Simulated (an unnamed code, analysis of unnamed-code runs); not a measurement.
# Migration in Li5SbO5 (C2/m): V_Li hop (2.6 Å), charge −1

How high is the barrier when Li changes place in Li5SbO5 (C2/m)? The case: V_Li hop (2.6 Å), charge −1, in a cell of 88 host atoms with 1 Li taken out.

Program: the unnamed code. Level of theory: plane-wave PAW DFT, PBEsol; nudged elastic band between two relaxed defect structures at fixed charge in a uniform background. Results are calculated unless marked as measured.

## Step 1: Starting point

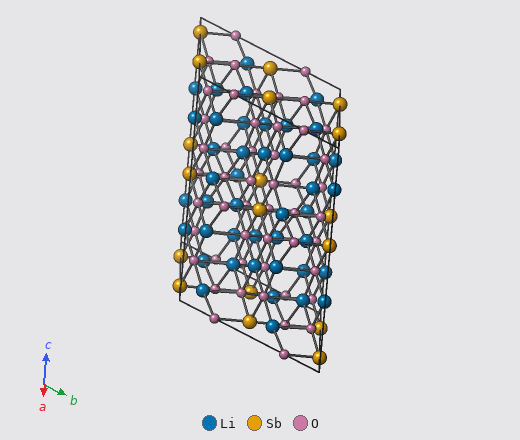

The starting structure, seen slightly off an axis (lithium blue, antimony orange, oxygen pink). Some periodic images of atoms are drawn too.

The cell holds 87 atoms: 39 Li, 8 Sb and 40 O. Its edges and angles: a = 10.478 Å, b = 10.478 Å, c = 11.601 Å, α = 107.4°, β = 107.4°, γ = 45.2°. It derives from Li5SbO5 (space group C2/m). Nearest the centre at fractional (0.750, 0.500, 0.500): Li47 at 1.31 Å, O73 at 1.55 Å, O66 at 1.55 Å, Li60 at 2.36 Å, Li67 at 2.37 Å, O86 at 2.51 Å, O53 at 2.51 Å, O63 at 2.62 Å. The cell carries charge −1.

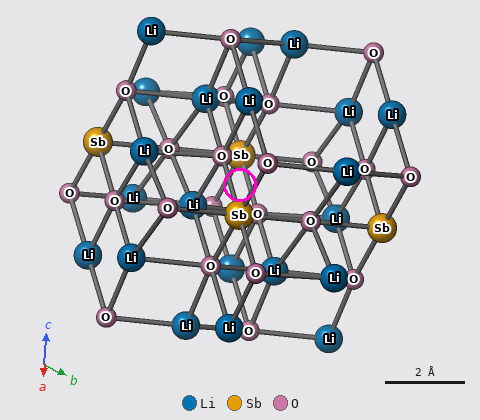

The atoms within 5 Å of the centre. A ring marks the middle of the ideal hop wherever no atom is near it.

The cell's shortest repeat is 8.1 Å.

## Step 2: Relaxation of the start point, charge −1

A barrier is counted from a minimum, so both ends are relaxed first. Small random displacements break the symmetry of the ideal sites, so that the defect can distort if it gains by it. The charge of −1 is set by the electron count, and a uniform background keeps the cell neutral.

Contents of qm1.start/input.yaml:

```yaml
crystal:
  lattice:
    - [9.67252122, -4.02857645, -0.00426987]
    - [9.67252122, 4.02857645, -0.00426987]
    - [-3.76185088, 0.0, 10.97365054]
  atoms:
    - { symbol: Li, position: [0.14416166, 0.14416166, 0.3285463] }
    - { symbol: Li, position: [0.0, 0.0, 0.25] }
    - { symbol: Li, position: [0.34427385, 0.34427385, 0.43001393] }
    - { symbol: Li, position: [0.15572615, 0.15572615, 0.06998607] }
    - { symbol: Li, position: [0.35583834, 0.35583834, 0.1714537] }
    - { symbol: Sb, position: [0.0, 0.0, 0.0] }
    - { symbol: O, position: [0.07251339, 0.07251339, 0.41288108] }
    - { symbol: O, position: [0.25, 0.25, 0.0] }
    - { symbol: O, position: [0.42104472, 0.42104472, 0.34073075] }
    - { symbol: O, position: [0.07895528, 0.07895528, 0.15926925] }
    - { symbol: O, position: [0.42748661, 0.42748661, 0.08711892] }
    - { symbol: Li, position: [0.14416166, 0.14416166, 0.8285463] }
    - { symbol: Li, position: [0.0, 0.0, 0.75] }
    - { symbol: Li, position: [0.34427385, 0.34427385, 0.93001393] }
    - { symbol: Li, position: [0.15572615, 0.15572615, 0.56998607] }
    - { symbol: Li, position: [0.35583834, 0.35583834, 0.6714537] }
    - { symbol: Sb, position: [0.0, 0.0, 0.5] }
    - { symbol: O, position: [0.07251339, 0.07251339, 0.91288108] }
    - { symbol: O, position: [0.25, 0.25, 0.5] }
    - { symbol: O, position: [0.42104472, 0.42104472, 0.84073075] }
    - { symbol: O, position: [0.07895528, 0.07895528, 0.65926925] }
    - { symbol: O, position: [0.42748661, 0.42748661, 0.58711892] }
    - { symbol: Li, position: [0.14416166, 0.64416166, 0.3285463] }
    - { symbol: Li, position: [0.0, 0.5, 0.25] }
    - { symbol: Li, position: [0.34427385, 0.84427385, 0.43001393] }
    - { symbol: Li, position: [0.15572615, 0.65572615, 0.06998607] }
    - { symbol: Li, position: [0.35583834, 0.85583834, 0.1714537] }
    - { symbol: Sb, position: [0.0, 0.5, 0.0] }
    - { symbol: O, position: [0.07251339, 0.57251339, 0.41288108] }
    - { symbol: O, position: [0.25, 0.75, 0.0] }
    - { symbol: O, position: [0.42104472, 0.92104472, 0.34073075] }
    - { symbol: O, position: [0.07895528, 0.57895528, 0.15926925] }
    - { symbol: O, position: [0.42748661, 0.92748661, 0.08711892] }
    - { symbol: Li, position: [0.14416166, 0.64416166, 0.8285463] }
    - { symbol: Li, position: [0.0, 0.5, 0.75] }
    - { symbol: Li, position: [0.34427385, 0.84427385, 0.93001393] }
    - { symbol: Li, position: [0.15572615, 0.65572615, 0.56998607] }
    - { symbol: Li, position: [0.35583834, 0.85583834, 0.6714537] }
    - { symbol: Sb, position: [0.0, 0.5, 0.5] }
    - { symbol: O, position: [0.07251339, 0.57251339, 0.91288108] }
    - { symbol: O, position: [0.25, 0.75, 0.5] }
    - { symbol: O, position: [0.42104472, 0.92104472, 0.84073075] }
    - { symbol: O, position: [0.07895528, 0.57895528, 0.65926925] }
    - { symbol: O, position: [0.42748661, 0.92748661, 0.58711892] }
    - { symbol: Li, position: [0.64416166, 0.14416166, 0.3285463] }
    - { symbol: Li, position: [0.5, 0.0, 0.25] }
    - { symbol: Li, position: [0.84427385, 0.34427385, 0.43001393] }
    - { symbol: Li, position: [0.65572615, 0.15572615, 0.06998607] }
    - { symbol: Li, position: [0.85583834, 0.35583834, 0.1714537] }
    - { symbol: Sb, position: [0.5, 0.0, 0.0] }
    - { symbol: O, position: [0.57251339, 0.07251339, 0.41288108] }
    - { symbol: O, position: [0.75, 0.25, 0.0] }
    - { symbol: O, position: [0.92104472, 0.42104472, 0.34073075] }
    - { symbol: O, position: [0.57895528, 0.07895528, 0.15926925] }
    - { symbol: O, position: [0.92748661, 0.42748661, 0.08711892] }
    - { symbol: Li, position: [0.64416166, 0.14416166, 0.8285463] }
    - { symbol: Li, position: [0.5, 0.0, 0.75] }
    - { symbol: Li, position: [0.84427385, 0.34427385, 0.93001393] }
    - { symbol: Li, position: [0.65572615, 0.15572615, 0.56998607] }
    - { symbol: Li, position: [0.85583834, 0.35583834, 0.6714537] }
    - { symbol: Sb, position: [0.5, 0.0, 0.5] }
    - { symbol: O, position: [0.57251339, 0.07251339, 0.91288108] }
    - { symbol: O, position: [0.75, 0.25, 0.5] }
    - { symbol: O, position: [0.92104472, 0.42104472, 0.84073075] }
    - { symbol: O, position: [0.57895528, 0.07895528, 0.65926925] }
    - { symbol: O, position: [0.92748661, 0.42748661, 0.58711892] }
    - { symbol: Li, position: [0.64416166, 0.64416166, 0.3285463] }
    - { symbol: Li, position: [0.5, 0.5, 0.25] }
    - { symbol: Li, position: [0.84427385, 0.84427385, 0.43001393] }
    - { symbol: Li, position: [0.65572615, 0.65572615, 0.06998607] }
    - { symbol: Li, position: [0.85583834, 0.85583834, 0.1714537] }
    - { symbol: Sb, position: [0.5, 0.5, 0.0] }
    - { symbol: O, position: [0.57251339, 0.57251339, 0.41288108] }
    - { symbol: O, position: [0.75, 0.75, 0.0] }
    - { symbol: O, position: [0.92104472, 0.92104472, 0.34073075] }
    - { symbol: O, position: [0.57895528, 0.57895528, 0.15926925] }
    - { symbol: O, position: [0.92748661, 0.92748661, 0.08711892] }
    - { symbol: Li, position: [0.64416166, 0.64416166, 0.8285463] }
    - { symbol: Li, position: [0.5, 0.5, 0.75] }
    - { symbol: Li, position: [0.84427385, 0.84427385, 0.93001393] }
    - { symbol: Li, position: [0.85583834, 0.85583834, 0.6714537] }
    - { symbol: Sb, position: [0.5, 0.5, 0.5] }
    - { symbol: O, position: [0.57251339, 0.57251339, 0.91288108] }
    - { symbol: O, position: [0.75, 0.75, 0.5] }
    - { symbol: O, position: [0.92104472, 0.92104472, 0.84073075] }
    - { symbol: O, position: [0.57895528, 0.57895528, 0.65926925] }
    - { symbol: O, position: [0.92748661, 0.92748661, 0.58711892] }
total_charge: -1
basis:
  ecutwfc: 420
  xc_grid: 2
hamiltonian:
  xc: pbesol
kpoints:
  mp_grid: { grid: [1, 1, 1], shift: [0.25, 0.25, 0.25] }
scf:
  occupations: { method: fixed }
  max_iter: 100
output:
  forces: true
relax:
  f_tol: 0.02
  max_steps: 70
  random_displacement: { amplitude: 0.03, seed: 3976 }
```

Command:

```console
> dft run input.yaml --threads 32 --pin off --max-ram 84787MiB --backend cuda --events-out ev --progress --plain --runs-dir out --max-vram 78GiB
```

Log:

```text
[...]
Engine: dft, aarch64-unknown-linux-gnu
[...]
Pseudopotential: Li, paw, valence charge 3, recommended cutoff 420 eV (normal), Li.paw
Pseudopotential: Sb, paw, valence charge 15, recommended cutoff 420 eV (normal), Sb.paw
Pseudopotential: O, paw, valence charge 6, recommended cutoff 420 eV (normal), O.paw
Functional definition: PBEsol
[...]
Crystal: 87 atoms, lattice volume = 855.080 Å³
Basis set: ecut = 420 eV, 16739 PW (Γ), exchange–correlation on 144×144×160 points (8 copies of the dense FFT grid, shifted against one another)
Bands: 326, of which v1, the nominal top of the filled ones, is band 239 counted from 1 (238 counted from 0)
[...]
k-points: 1
[...]
SCF iter   3: F=—  HF=-81671.507705 eV  |F-HF|=—  |Δ(HF+E_count)|=   1.62e-2  Δρ=1.42e-3  dr2=1.84e-2  ethr=1.47e-5  ⟨swp⟩=2.0  Hψ=445  notcnv=0  defer=70
automatic band count: iteration 3 solves 311 bands in place of 326: the levels show a gap, and the empty bands left out lie too high to hold charge; the band table lists the bands solved (type scf.n_e [...]
[...]
SCF 1 converged in 8 iterations: F = -81671.505916 eV  dr2 = 3.08e-6
[...]
relax step   1: F+E_penalty+E_count = -81671.50591623 eV  Δ(F+E_penalty+E_count) = +0.000e0 eV  max|allowed force component| = 2.829e0 eV/Å  Δτ_max = 0.0000 Å  (8 SCF iters, dr2 threshold 1.00e-5 eV,  [...]
[...]
automatic band count: iteration 1 solves 311 bands in place of 326: the levels show a gap, and the empty bands left out lie too high to hold charge; the band table lists the bands solved (type scf.n_e [...]
[...]
SCF 7 converged in 4 iterations: F = -81672.724155 eV  dr2 = 1.69e-8
relax step   7: F+E_penalty+E_count = -81672.72415515 eV  Δ(F+E_penalty+E_count) = -5.720e-7 eV  max|allowed force component| = 9.514e-3 eV/Å  Δτ_max = 0.0000 Å  (4 SCF iters, accepted)
SCF converged after 4 iterations
[...]
```

Elapsed: 5.2 s, on 1 × NVIDIA GB200 with 32 threads of Arm Neoverse V2, shared host; peak memory 1.3 GiB.

Relaxation path:

| step | energy less that of the first step (eV) | largest force component (eV/Å) |
| --- | --- | --- |
| 1 | 0.0000 | 2.8290 |
| 2 | -0.9705 | 0.6692 |
| 3 | -1.1779 | 0.0895 |
| 4 | -1.1979 | 0.0577 |
| 5 | -1.2119 | 0.0561 |
| 6 | -1.2182 | 0.0096 |
| 7 | -1.2182 | 0.0095 |

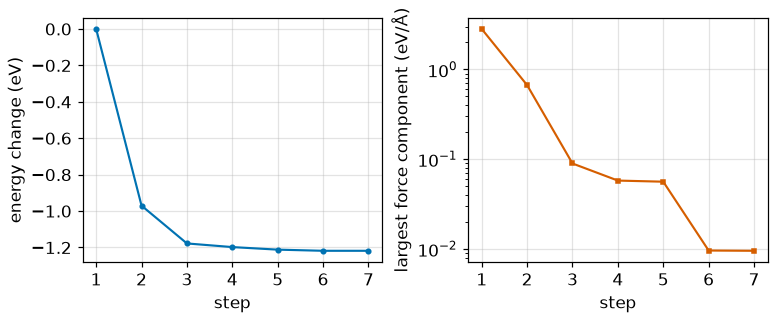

Energy and largest force along the relaxation.

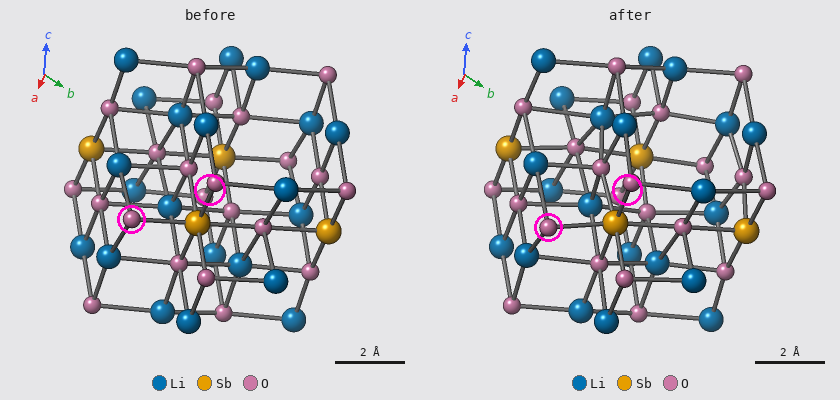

Before and after: the atoms that start within 5 Å of the centre. O19, which moves most, is ringed if it is among them. A ring with no atom in it marks the middle of the ideal hop.

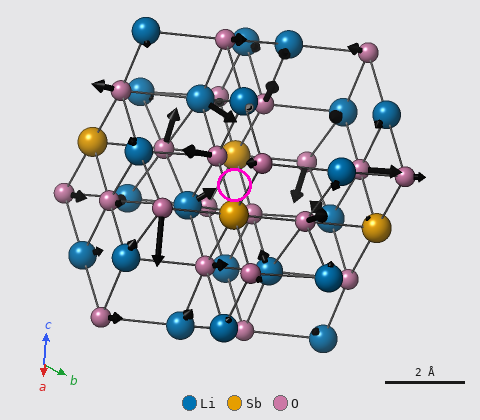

Displacements in the relaxation from the typed sites near the centre, exaggerated, the mean shift taken out; the longest in the cell stands for 0.25 Å. A ring marks the middle of the ideal hop wherever no atom is near it.

The atoms that moved most (Å, from the sites as typed, ahead of the random displacement, the mean shift of all atoms taken out):

```
atom      dx      dy      dz  length
 O19   0.085  -0.004  -0.230   0.245
 O84   0.176  -0.002   0.097   0.201
 O74   0.005   0.000   0.195   0.196
 O41  -0.035   0.003  -0.190   0.193
 O63   0.035  -0.004   0.187   0.191
  O8  -0.004   0.003  -0.178   0.179
 O30   0.007   0.003   0.176   0.176
 O66   0.033  -0.171   0.023   0.175
```

Neighbours of Li47 at the end:

| atom | distance (Å) |
| --- | --- |
| O66 | 1.968 |
| O73 | 1.991 |
| O53 | 2.069 |
| O7 | 2.102 |
| O63 | 2.265 |
| Li67 | 2.577 |
| Li60 | 2.600 |
| Li15 | 2.622 |

Numbers from this step:

| Property | Result |
| --- | --- |
| free energy | -81672.7242 eV |
| r.m.s. move of the farther half of the atoms | 0.07013 Å |
| largest move from the ideal geometry of this structure, a common shift of the far atoms taken out | 0.2479 Å |

The relaxation gained 1.218 eV and ended with a largest force component of 0.0095 eV/Å.

## Step 3: Relaxation of the end point, charge −1

The end point is relaxed in the same cell and settings, so that the two energies compare. Atoms more than 3.2 Å from the middle of the hop start where the first relaxation left them, the nearer ones on or close to their ideal places, with small random displacements.

Contents of qm1.end/input.yaml:

```yaml
crystal:
  lattice:
    - [9.67252122, -4.02857645, -0.00426987]
    - [9.67252122, 4.02857645, -0.00426987]
    - [-3.76185088, 0.0, 10.97365054]
  atoms:
    - { symbol: Li, position: [0.14646273, 0.14645834, 0.33411042] }
    - { symbol: Li, position: [-0.00545361, 0.00623337, 0.25159836] }
[... 12 atom lines left out ...]
    - { symbol: Li, position: [0.15572615, 0.15572615, 0.56998607] }
[... 23 atom lines left out ...]
    - { symbol: Sb, position: [0.0, 0.5, 0.5] }
[... 7 atom lines left out ...]
    - { symbol: Li, position: [0.65551, 0.65551, 0.570323] }
[... 5 atom lines left out ...]
    - { symbol: O, position: [0.92104472, 0.42104472, 0.34073075] }
[... 6 atom lines left out ...]
    - { symbol: Li, position: [0.85583834, 0.35583834, 0.6714537] }
[... 2 atom lines left out ...]
    - { symbol: O, position: [0.75, 0.25, 0.5] }
[... 2 atom lines left out ...]
    - { symbol: O, position: [0.92748661, 0.42748661, 0.58711892] }
    - { symbol: Li, position: [0.64416166, 0.64416166, 0.3285463] }
[... 5 atom lines left out ...]
    - { symbol: O, position: [0.57251339, 0.57251339, 0.41288108] }
[... 8 atom lines left out ...]
    - { symbol: Sb, position: [0.5, 0.5, 0.5] }
[... 1 atom line left out ...]
    - { symbol: O, position: [0.75, 0.75, 0.5] }
[... 1 atom line left out ...]
    - { symbol: O, position: [0.57895528, 0.57895528, 0.65926925] }
    - { symbol: O, position: [0.93214308, 0.92409706, 0.58755642] }
total_charge: -1
basis:
  ecutwfc: 420
  xc_grid: 2
hamiltonian:
  xc: pbesol
kpoints:
  mp_grid: { grid: [1, 1, 1], shift: [0.25, 0.25, 0.25] }
scf:
  occupations: { method: fixed }
  max_iter: 100
output:
  forces: true
relax:
  f_tol: 0.02
  max_steps: 70
  random_displacement: { amplitude: 0.01, seed: 3976 }
```

Log:

```text
[...]
Crystal: 87 atoms, lattice volume = 855.080 Å³
Basis set: ecut = 420 eV, 16739 PW (Γ), exchange–correlation on 144×144×160 points (8 copies of the dense FFT grid, shifted against one another)
Bands: 326, of which v1, the nominal top of the filled ones, is band 239 counted from 1 (238 counted from 0)
[...]
k-points: 1
[...]
SCF iter   3: F=—  HF=-81671.600681 eV  |F-HF|=—  |Δ(HF+E_count)|=   1.52e-2  Δρ=1.42e-3  dr2=1.74e-2  ethr=1.44e-5  ⟨swp⟩=2.0  Hψ=445  notcnv=0  defer=70
[...]
SCF 1 converged in 8 iterations: F = -81671.599153 eV  dr2 = 2.91e-6
[...]
relax step   1: F+E_penalty+E_count = -81671.59915297 eV  Δ(F+E_penalty+E_count) = +0.000e0 eV  max|allowed force component| = 1.857e0 eV/Å  Δτ_max = 0.0000 Å  (8 SCF iters, dr2 threshold 1.00e-5 eV,  [...]
[...]
SCF 6 converged in 7 iterations: F = -81672.718385 eV  dr2 = 3.99e-8
relax step   6: F+E_penalty+E_count = -81672.71838504 eV  Δ(F+E_penalty+E_count) = -2.221e-4 eV  max|allowed force component| = 1.633e-2 eV/Å  Δτ_max = 0.0308 Å  (7 SCF iters, accepted)
SCF converged after 7 iterations
[...]
```

Elapsed: 3.7 s, on 1 × NVIDIA GB200 with 32 threads; peak memory 1.3 GiB.

Step by step:

| step | energy less that of the first step (eV) | largest force component (eV/Å) |
| --- | --- | --- |
| 1 | 0.0000 | 1.8574 |
| 2 | -0.9126 | 0.3832 |
| 3 | -1.0706 | 0.2168 |
| 4 | -1.1134 | 0.0618 |
| 5 | -1.1190 | 0.0172 |
| 6 | -1.1192 | 0.0163 |

The atoms that moved most (Å, from the sites as typed, ahead of the random displacement):

```csv
atom,dx,dy,dz,length
O41,-0.048,-0.005,0.423,0.426
O63,-0.181,-0.006,-0.112,0.213
O7,-0.037,-0.208,-0.020,0.212
O21,0.022,0.195,-0.017,0.197
O53,0.138,0.077,-0.058,0.168
O73,-0.036,0.161,-0.020,0.166
O84,0.025,0.000,0.164,0.166
Li38,-0.121,0.080,-0.072,0.161
```

Neighbours of Li47 at the end:

```
atom  distance (Å)
 O73         1.991
 O66         2.027
 O86         2.070
 O44         2.189
 O84         2.196
Li60         2.572
Li25         2.645
Li67         2.656
```

This step gave:

```
free energy                                                                                       : -81672.7184 eV
r.m.s. move of the farther half of the atoms                                                      : 0.06407 Å
largest move from the ideal geometry of this structure, a common shift of the far atoms taken out : 0.2535 Å
```

The relaxation gained 1.119 eV and ended with a largest force component of 0.016 eV/Å. The end lies 0.006 eV above the start.

[end of part 1 of 3]

[Logs are printed without paths, hosts, clocks, repeated set-up lines and the standing remarks that a program may print on its own settings, such as how far it seeks lower states.]

[Hosts, paths, dates, database ids (printed as entryN), source tags and the programs' standing remarks are cut or masked in the printed files.]
